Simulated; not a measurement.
# Magnetic order in a calculation of MnPd₃

MnPd₃, tetragonal, space group I4/mmm (No. 139). Collinear spins, PBE. Arrows show the moments; their direction in space is only a way to draw them. Other atoms are drawn small. Thin lines mark a cell that repeats in the calculation.

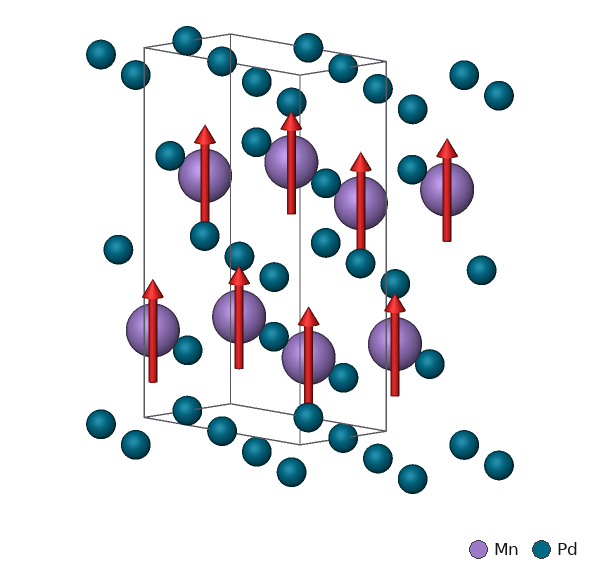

The Mn atoms carry 3.94 μB each, as the program attributes them to the atoms. Weaker moments, up to 0.19 μB on Pd, have no arrow. All Mn moments point the same way: the order is ferromagnetic. One run doesn't tell whether another order has a lower energy.

Cost of the run (SCF, PBE, spin-polarised, MnPd3, 8 atoms, k-mesh 12×12×12, cutoff 420 eV): 47 s of wall time on 4 threads of Intel Xeon Platinum 8488C (Sapphire Rapids), shared host.
